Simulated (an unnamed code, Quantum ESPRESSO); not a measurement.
# CdS (Hawleyite): third-order response, part 3 of 3

Aim: Raman and infrared lines of CdS (Hawleyite).

Quantum ESPRESSO 8.0 development, patched; DFT LDA, scalar-relativistic, plane waves, PseudoDojo norm-conserving pseudopotentials.

So far, mean static dielectric constant: step 6 (zone-centre analysis) 9.95; step 7 (without ASR) 9.96. The relaxed cell has a = 5.759 Å (conventional setting).

### Step 8. Sum rules set otherwise: a sum rule for molecules or wires on a crystal

This rule also removes rotations, which suits molecules and not a crystal; it is tried to see the harm.

Input file dynmat.in:

```
&INPUT
  fildyn = 'g.dyn'
  asr    = 'zero-dim'
  fileig = 'dynmat.eig'
  lperm  = .true.
/
```

On the command line:

```bash
dynmat.x -in dynmat.in > dynmat.out
```

Output:

```text
[banner, memory and clock lines left out]
Program DYNMAT v.8.0dev

     Reading Dynamical Matrix from file g.dyn
     ...Force constants read
     ...epsilon and Z* read
     ...Raman cross sections read
     Warning: this looks like a crystal, not a molecule in a box: use asr = 'crystal'
     Acoustic Sum Rule: || Z*(ASR) - Z*(orig)|| =    3.733103E-03
     Acoustic Sum Rule: ||dyn(ASR) - dyn(orig)||=    3.180421E-01
     Message from routine dynmat:
     WARNING: the charges keep any dipole. Ignore the strengths of the modes set to zero; with q typed a rigid rotation may get a frequency
     A direction for q was not specified:TO-LO splitting will be absent

     Polarizability (A^3 units)
     multiply by 0.341838 for Clausius-Mossotti correction (not under assume_isolated = 'mt')
        21.950767    0.000000    0.000000
        -0.000000   21.950767    0.000000
         0.000000    0.000000   21.950767

     IR activities are in (D/A)^2/amu units
     Raman activities are in A^4/amu units
     multiply Raman by 0.013655 for Clausius-Mossotti correction (not under assume_isolated = 'mt')

# mode   [cm-1]    [THz]      IR          Raman   depol.fact
    1     -0.00   -0.0000    0.8333         1.0673    0.7500
    2     -0.00   -0.0000    0.3637         0.4673    0.7500
    3     -0.00   -0.0000    0.0113         0.0146    0.7500
    4      0.00    0.0000    3.3835         4.3104    0.7500
    5      0.00    0.0000    3.8827         4.9488    0.7500
    6    244.04    7.3162    4.2373         5.4042    0.7500

Electronic dielectric permittivity tensor (relative, adimensional)
         6.776083    0.000000    0.000000
        -0.000000    6.776083    0.000000
         0.000000    0.000000    6.776083

 ... with zone-center polar mode contributions
         7.835266   -1.059183   -1.059183
        -1.059183    7.835266    1.059183
        -1.059183    1.059183    7.835266
```

The program raised no error, yet the settings are not those of a careful run.

The fault: a sum rule for molecules or wires on a crystal; 2 optical modes are projected out to zero frequency, as if they were rotations, and the static dielectric tensor is spoilt.

For a crystal the rule has to be 'simple' or 'crystal'.

Zone-centre frequencies as printed; negative means imaginary. Modes:

```
mode  frequency (cm⁻¹)
   1                 0
   2                 0
   3                 0
   4                 0
   5                 0
   6               244
```

### Step 9. The LO-TO splitting (1 0 0)

A longitudinal polar mode sets up a macroscopic field that stiffens it; the term hangs on the direction from which q goes to zero.

Input file dynmat.in:

```
&INPUT
  fildyn = 'g.dyn'
  asr    = 'simple'
  fileig = 'dynmat.eig'
  q(1)   = 1.0
  q(2)   = 0.0
  q(3)   = 0.0
/
```

On the command line:

```bash
dynmat.x -in dynmat.in > dynmat.out
```

Output:

```text
[banner, memory and clock lines left out]
Program DYNMAT v.8.0dev

     Reading Dynamical Matrix from file g.dyn
     ...Force constants read
     ...epsilon and Z* read
     ...Raman cross sections read

     Polarizability (A^3 units)
     multiply by 0.341838 for Clausius-Mossotti correction (not under assume_isolated = 'mt')
        21.950767    0.000000    0.000000
        -0.000000   21.950767    0.000000
         0.000000    0.000000   21.950767

     IR activities are in (D/A)^2/amu units
     Raman activities are in A^4/amu units
     multiply Raman by 0.013655 for Clausius-Mossotti correction (not under assume_isolated = 'mt')

# mode   [cm-1]    [THz]      IR          Raman   depol.fact
    1     -0.00   -0.0000    0.0000         0.0000    0.7500
    2      0.00    0.0000    0.0000         0.0000    0.7500
    3      0.00    0.0000    0.0000         0.0000    0.7500
    4    244.04    7.3162    4.2373         5.4042    0.7500
    5    244.04    7.3162    4.2373         5.4042    0.7500
    6    295.78    8.8672    4.2373         5.4042    0.7500
```

This step gave:

```
highest mode moved by the LO-TO term : 295.8 cm⁻¹
```

Zone-centre frequencies as printed; negative means imaginary. Modes:

```
mode  frequency (cm⁻¹)
   1                 0
   2                 0
   3                 0
   4               244
   5               244
   6             295.8
```

The field moves one mode, from 244 to 296 cm⁻¹; the others stay.

### Step 10. Cross-check with the unnamed code

A second program on the same cell, potentials, cutoff and meshes tests the implementation of the phonon response, not its convergence. Its field response is summed in its own way. Its k mesh is centred on Γ.

This step: DFT LDA, scalar-relativistic, plane waves, PseudoDojo norm-conserving pseudopotentials (unnamed code).

Input file input.yaml:

```yaml
crystal:
  lattice:
    - [-2.879599214, 0.0, 2.879599214]
    - [0.0, 2.879599214, 2.879599214]
    - [-2.879599214, 2.879599214, 0.0]
  atoms:
    - { symbol: Cd, position: [0.0, 0.0, 0.0] }
    - { symbol: S, position: [0.25, 0.25, 0.25] }
kpoints:
  mp_grid: { grid: [12, 12, 12] }
hamiltonian:
  xc: lda
  pseudopotentials: { kind: nc, accuracy: standard }
scf:
  occupations: { method: fixed }
output:
  eigenvalues: true
basis:
  ecutwfc: 1387.781
phonons:
  method: dfpt
  dielectric: true
  rigid_motions: translations
  raman: true
```

On the command line:

```bash
dft run input.yaml --threads 8 --pin off --max-ram 16384MiB --backend cpu --events-out ev --progress --plain --runs-dir out
```

Output:

```text
Engine: dft, x86_64-unknown-linux-gnu
Pseudopotentials: kind: nc
Pseudopotential: Cd, nc, valence charge 20, recommended cutoff 1387.780699 eV (normal), Cd.nc.paw (PseudoDojo's, or run here from an input of PseudoDojo's; its table is named by hamiltonian.pseudopotentials.accuracy)
Pseudopotential: S, nc, valence charge 6, recommended cutoff 734.707429 eV (normal), S.nc.paw (PseudoDojo's, or run here from an input of PseudoDojo's; its table is named by hamiltonian.pseudopotentials.accuracy)
Functional definition: SPW92
  exchange = slater_x
  correlation = pw_c
Crystal: 2 atoms, lattice volume = 47.756 Å³
Basis set: ecut = 1387.781 eV, 5601 PW (Γ), exchange–correlation on 100×100×100 points (8 copies of the dense FFT grid, shifted against one another)
Bands: 17, of which v1, the nominal top of the filled ones, is band 13 counted from 1 (12 counted from 0)
Symmetry: 24 space group operations
k-points: 280 of 1728 (irreducible under 4 space group operations, time reversal used)
Non-local potential: Cd, projectors of the file, l = 0: 2, l = 1: 2, l = 2: 2
Non-local potential: S, projectors of the file, l = 0: 2, l = 1: 2, l = 2: 2
Initial density: superposition of atomic densities (chi_scale 0.1, normalization cell, long waves kept (reshape's long-wave potential 0.00 eV rms))
Initial wavefunctions: pseudopotential atomic-orbital guess
Functional: x = slater, c = lda
SCF iter   1: F=—  HF=-5072.017474 eV  |F-HF|=—  |Δ(HF+E_count)|=         —  Δρ=3.22e-2  dr2=3.23e-1  ethr=3.10e-3  ⟨swp⟩=5.5  Hψ=22482  notcnv=0  defer=483
preconditioner: auto → none  [insulator: Δε(μ)=1.191 eV  Ē_g=12.625 eV  n_scr=14 (ndim 8)  ℏωp=22.8 eV  f_vac=0.056  ε∞_Penn≈4.3]
SCF iter   2: F=—  HF=-5071.925087 eV  |F-HF|=—  |Δ(HF+E_count)|=   9.24e-2  Δρ=1.16e-2  dr2=2.92e-2  ethr=1.24e-3  ⟨swp⟩=2.0  Hψ=9808  notcnv=0  defer=558
SCF iter   3: F=—  HF=-5071.918543 eV  |F-HF|=—  |Δ(HF+E_count)|=   6.54e-3  Δρ=5.13e-3  dr2=5.66e-3  ethr=1.12e-4  ⟨swp⟩=2.1  Hψ=8894  notcnv=0  defer=554
SCF iter   4: F=—  HF=-5071.917586 eV  |F-HF|=—  |Δ(HF+E_count)|=   9.57e-4  Δρ=1.30e-3  dr2=8.89e-4  ethr=2.18e-5  ⟨swp⟩=2.4  Hψ=8195  notcnv=0  defer=555
SCF iter   5: F=—  HF=-5071.917295 eV  |F-HF|=—  |Δ(HF+E_count)|=   2.91e-4  Δρ=1.99e-4  dr2=6.48e-6  ethr=3.42e-6  ⟨swp⟩=2.4  Hψ=8680  notcnv=0  defer=557
SCF iter   6: F=—  HF=-5071.917298 eV  |F-HF|=—  |Δ(HF+E_count)|=   3.42e-6  Δρ=2.68e-5  dr2=2.23e-7  ethr=2.49e-8  ⟨swp⟩=2.1  Hψ=8311  notcnv=0  defer=523
SCF iter   7: F=—  HF=-5071.917202 eV  |F-HF|=—  |Δ(HF+E_count)|=   9.59e-5  Δρ=4.10e-6  dr2=2.25e-9  ethr=8.58e-10  ⟨swp⟩=2.0  Hψ=8096  notcnv=0  defer=364
SCF iter   8: F=—  HF=-5071.917202 eV  |F-HF|=—  |Δ(HF+E_count)|=  9.00e-11  Δρ=9.42e-7  dr2=1.32e-10  ethr=1.00e-12  ⟨swp⟩=12.1  Hψ=41332  notcnv=0
SCF iter   9: F=-5071.917202 eV  HF=-5071.917202 eV  |F-HF|=0.00e0  |Δ(HF+E_count)|=  4.73e-11  Δρ=9.93e-8  dr2=1.67e-12  ethr=1.00e-12  ⟨swp⟩=7.9  Hψ=27038  notcnv=0
SCF 1 converged in 9 iterations: F = -5071.917202 eV  dr2 = 1.67e-12
NSCF: frozen V_eff on 2 k-points
DFPT response loops at Γ: preconditioner auto → none (the input reference at scf.mixing.eps_inf says where Resta's filter doesn't serve); β = 0.50; Broyden in place of MSR1
── the response to a field inside a basis, on 14×14×14 k-points: an SCF that follows is theirs, and a resumed run solves both again ──
Bands: 14, of which v1, the nominal top of the filled ones, is band 13 counted from 1 (12 counted from 0)
k-points: 280
Initial density: handed on by an earlier stage of this run
Initial wavefunctions: pseudopotential atomic-orbital guess (no wavefunctions were taken with the density)
Eigensolver: Dense (280 Hₖ)
SCF iter   1: F=—  HF=-5071.913866 eV  |F-HF|=—  |Δ(HF+E_count)|=         —  Δρ=7.26e-5  dr2=3.15e-7  ethr=1.00e-1
preconditioner: auto → none  [insulator: Δε(μ)=0.967 eV  Ē_g=10.050 eV  n_scr=14 (ndim 8)  ℏωp=22.8 eV  f_vac=0.107  ε∞_Penn≈6.1]
SCF iter   2: F=—  HF=-5071.913866 eV  |F-HF|=—  |Δ(HF+E_count)|=   7.95e-8  Δρ=3.32e-5  dr2=6.22e-8  ethr=1.21e-9
SCF iter   3: F=—  HF=-5071.913866 eV  |F-HF|=—  |Δ(HF+E_count)|=   4.29e-8  Δρ=7.97e-6  dr2=1.88e-8  ethr=2.39e-10
SCF iter   4: F=—  HF=-5071.913866 eV  |F-HF|=—  |Δ(HF+E_count)|=   4.91e-9  Δρ=1.43e-6  dr2=1.43e-10  ethr=7.23e-11
SCF iter   5: F=-5071.913866 eV  HF=-5071.913866 eV  |F-HF|=1.82e-12  |Δ(HF+E_count)|=  1.07e-10  Δρ=1.10e-7  dr2=1.48e-12  ethr=1.00e-12
SCF 1 converged in 5 iterations: F = -5071.913866 eV  dr2 = 1.48e-12
DFPT response loops at Γ: mixed as the last ones told, above
DFPT response loops at Γ: mixed as the last ones told, above
WARN: field response: ε∞ stands inside a basis, on 14×14×14 points; the force constants stand on the 12×12×12 k-mesh, whose period is 12.30 times the interband length at k = (0.0000, 0.0000, 0.0000), direct gap 0.943 eV, under 14: take them and everything formed from them as unconverged, and compare with a denser kpoints.mp_grid
SCF converged after 9 iterations
Free energy (F): -5071.917202 eV
Harris-Foulkes:  -5071.917202 eV  (|F-HF|=0.00e0)
Internal energy: -5071.917202 eV  (E = F + TS)
E sigma→0 (E₀):  -5071.917202 eV
Fermi energy:    7.260207 eV
--- Per-component energies (eV) ---
  E_band       = -500.275417
  E_kinetic    = 1775.597343
  E_local      = -5258.036667  (includes V_loc(G=0)·N_el)
  E_nonlocal   = 145.325949
  E_hartree    = 1746.261288
  E_xc         = -741.420681
  E_vxc        = -655.684664  (∫ρ·V_xc dr)
  E_ewald      = -2739.644434
  E_smearing   = -0.000000  (= −TS)
  E_closure    = 0.000000  (closes the sum)
  Σ components = -5071.917202   (vs F -5071.917202, Δ=0.00e0)
--- Band table (eV; the first three rows and the last of 280) ---
  k-point 0: bands = [... 9 lower, -0.1038, 7.2602, 7.2602, 7.2602, 8.2030, 13.5848, 13.5848, 13.5848]
  k-point 1: bands = [... 9 lower, -0.1047, 6.6304, 7.1977, 7.1977, 8.7376, 13.4386, 13.6854, 13.6854]
  k-point 2: bands = [... 9 lower, -0.1051, 5.6330, 7.0337, 7.0337, 9.4233, 13.2454, 13.9202, 13.9202]
  k-point 279: bands = [... 9 lower, 0.3786, 3.0309, 5.2018, 5.2018, 10.5112, 11.4518, 16.3413, 18.0174]
--- Phonons (Γ-DFPT): 2 representative perturbations + reference, on 280 of 1728 k-points (Σ response iterations 6) ---
  k mesh reduced under 4 symmetry operations, with k and −k counted as one. Each operation leaves every solved perturbation unchanged. A smaller set is not considered because the run solves the response to a homogeneous field
  ASR residual: 6.632e-4 → 0.000e0 eV/Å²; symmetrization residual: 1.426e-5 eV/Å²
  ASR residual per site (eV/Å²): 6.63e-4 1.69e-5
  Γ frequencies (cm⁻¹): 0.00 0.00 0.00 244.03 244.03 244.03
  ε∞ (high-frequency dielectric tensor):
        6.632591     0.000000     0.000000
        0.000000     6.632591    -0.000000
        0.000000    -0.000000     6.632591
  ε⁰ (static dielectric tensor: ions relaxed, cell fixed):
        9.795925     0.000000     0.000000
        0.000000     9.795925     0.000000
        0.000000     0.000000     9.795925
  ε⁰ − ε∞ (ionic part):
        3.163334     0.000000     0.000000
        0.000000     3.163334     0.000000
        0.000000     0.000000     3.163334
  softest optical mode at Γ: 244.03 cm⁻¹; the repairs (sum rule, projections) moved no ω² at Γ by more than (1.53 cm⁻¹)²
  Born effective charges Z* (e; rows j = field, columns β = displacement):
    site 0:
         2.13556    0.00000    0.00000
         0.00000    2.13556    0.00000
        -0.00000   -0.00000    2.13556
    site 1:
        -2.13556   -0.00000   -0.00000
        -0.00000   -2.13556   -0.00000
         0.00000    0.00000   -2.13556
  Z* charge neutrality: 3.387e-4 e pre-enforcement
  solved inside a basis spanned on kpoints, on 14×14×14 k-points transformed towards the longest dipole: ε∞ is read to err by 1.8e-2, Z* by 2.1e-2 e (field_mesh: kpoints solves on kpoints); Z* is corrected for what the basis lacks
  Raman tensors (in the event stream and the table raman_tensors.tsv): an entry may err by 6.2e-3 Å², one of the second-order susceptibility by 7.9e-2 pm/V (basis, points and sum rule); their sum over the sites missed zero by 5.681e-6 Å² ahead of its enforcement
  optical modes at Γ without the LO–TO term, one row a degenerate level:
      ω (cm⁻¹)  modes    IR ((D/Å)²/amu)  static Raman (Å⁴/amu)  depolarisation
        244.03      3            12.6536                18.3356           0.750
  optical modes at Γ + LO–TO along q̂ = [1.0000, 0.0000, 0.0000]:
      ω (cm⁻¹)  modes    IR ((D/Å)²/amu)  static Raman (Å⁴/amu)  depolarisation
        244.03      2             8.4357                12.2237           0.750
        296.57      1             4.2179                 0.2125           0.750
  optical modes at Γ + LO–TO along q̂ = [0.0000, 1.0000, 0.0000]:
      ω (cm⁻¹)  modes    IR ((D/Å)²/amu)  static Raman (Å⁴/amu)  depolarisation
        244.03      2             8.4357                12.2237           0.750
        296.57      1             4.2179                 0.2125           0.750
  optical modes at Γ + LO–TO along q̂ = [0.0000, 0.0000, 1.0000]:
      ω (cm⁻¹)  modes    IR ((D/Å)²/amu)  static Raman (Å⁴/amu)  depolarisation
        244.03      2             8.4357                12.2237           0.750
        296.57      1             4.2179                 0.2125           0.750
```

Run time: 7.6 min. Hardware: 8 threads; peak memory 4.3 GiB.

Read from the output:

```yaml
gap_on_the_k_mesh: 0.9428 eV
sum_rule_residual_before_enforcement: 6.63e-4 eV/Å²
miss_of_the_charge_sum_rule: 3.39e-4 e
estimated_error_of_the_dielectric_tensor: 0.01760
estimated_error_of_the_born_charges: 0.02075 e
mean_high_frequency_dielectric_constant: 6.633
largest_born_charge_in_size_third_of_the_trace: 2.136 e
mean_static_dielectric_constant: 9.796
highest_mode_moved_by_the_lo_to_term: 296.6 cm⁻¹
```

Transverse modes. Lines of the infrared spectrum (strongest = 100):

```
position (cm⁻¹)  label  IR intensity ((D/Å)²/amu), degenerate modes summed, relative
            244     T2                                                           100
```

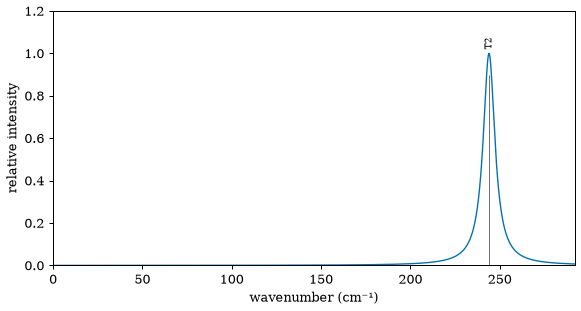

The infrared spectrum, broadened with Lorentzians of width 8 cm⁻¹; bars mark the lines.

Activity x (w_L - w)^4 (n + 1)/w, 532 nm, 300 K. Raman lines, with heights relative to the strongest:

```
position (cm⁻¹)  label  Stokes intensity, strongest 100
            244     T2                              100
```

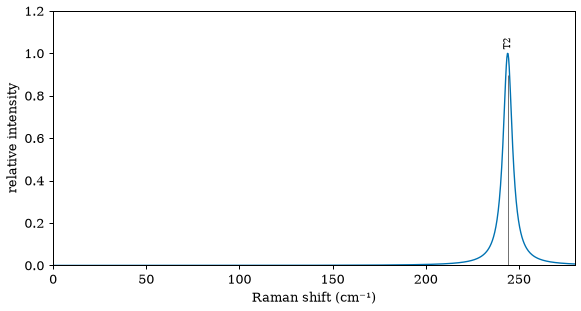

The Raman spectrum, broadened with Lorentzians of width 6 cm⁻¹; bars mark the lines.

The log warns that the force constants on this k mesh are to be taken as unconverged.

### Step 11. The two compared: QE PseudoDojo and the unnamed code, PseudoDojo

Numbers from this step:

| Quantity | Value |
| --- | --- |
| root-mean-square difference | 0.01 cm⁻¹ |
| largest difference | 0.01 cm⁻¹ |

Frequencies side by side, by row:

```
q (reciprocal lattice)  mode  QE PseudoDojo (cm⁻¹)  unnamed, PseudoDojo (cm⁻¹)
                 0 0 0     1                     0                          0
                 0 0 0     2                     0                          0
                 0 0 0     3                     0                          0
                 0 0 0     4                   244                        244
                 0 0 0     5                   244                        244
                 0 0 0     6                   244                        244
```

The two runs side by side. Further quantities:

```
                                                                               quantity  QE PseudoDojo  unnamed, PseudoDojo
                                                                                mean ε∞          6.776               6.633
largest Born charge in size (e; the first before, the second after the charge sum rule)          2.142               2.136
                                                       summed IR intensity ((D/Å)²/amu)          12.71               12.65
                                                         summed Raman activity (Å⁴/amu)          16.21               18.34
```

At the zone centre the largest difference (acoustic modes at Γ apart) is 0.004 % of the highest mode; the summed Raman activity differs by 12 %.

### Step 12. Results

| Item | Value |
| --- | --- |
| space group after relaxation | F-43m |
| volume per atom | 23.9 Å³ |
| gap on the k-mesh | 0.943 eV |
| highest optical zone-centre mode (no LO-TO term) | 244.0 cm⁻¹ |
| highest mode moved by the LO-TO term (probably not converged in the k mesh) | 295.8 cm⁻¹ |
| mean high-frequency dielectric constant (probably not converged in the k mesh) | 6.78 |
| largest Born charge in size (third of the trace) (probably not converged in the k mesh) | 2.14 e |
| mean static dielectric constant (probably not converged in the k mesh) | 9.95 |
| imaginary optical modes at the zone centre (no q mesh in this session) | none |
| largest difference from the unnamed code, PseudoDojo | 0.01 cm⁻¹ |

In words: The largest Raman activity of CdS (Hawleyite) lies at 244 cm⁻¹ and the strongest infrared line at 244 cm⁻¹ (transverse modes). At the LDA level the optical modes of CdS (Hawleyite) at the zone centre (no LO-TO term) lie at 244 cm⁻¹. Along the directions run, the highest mode that the macroscopic field moves lies at 296 cm⁻¹. Lattice motion raises the mean dielectric constant from 6.776 to 9.954. The Raman intensities rest on static tensors of the transverse modes; green light lies near or above this gap, where resonance changes them. ε∞, the Born charges and what follows from them are probably not converged in the k mesh. The Lyddane-Sachs-Teller relation holds: (ωLO/ωTO)² is 1.47 and ε₀/ε∞ is 1.47. QE PseudoDojo and the unnamed code, PseudoDojo agree to 0.01 cm⁻¹ (0.004 % of the highest mode compared) on all solved modes but the acoustic ones at Γ, without the LO-TO term. These are harmonic frequencies at zero temperature: anharmonic shifts and linewidths and thermal expansion are left out. The unnamed code's log warns that force constants on this k mesh are to be taken as unconverged, an error that the frequencies of both programs share. The build is a development version in which the Raman tensors of release 7.5 are mended; dynmat.x leaves out the electro-optic term of LO lines.

[Host names and launcher messages were left out of these logs when they were recorded.]

[Logs are printed without paths, hosts, clocks, repeated set-up lines and the standing remarks that a program may print on its own settings, such as how far it seeks lower states.]

[Hosts, paths, dates, database ids (printed as entryN), source tags and the programs' standing remarks are cut or masked in the printed files.]
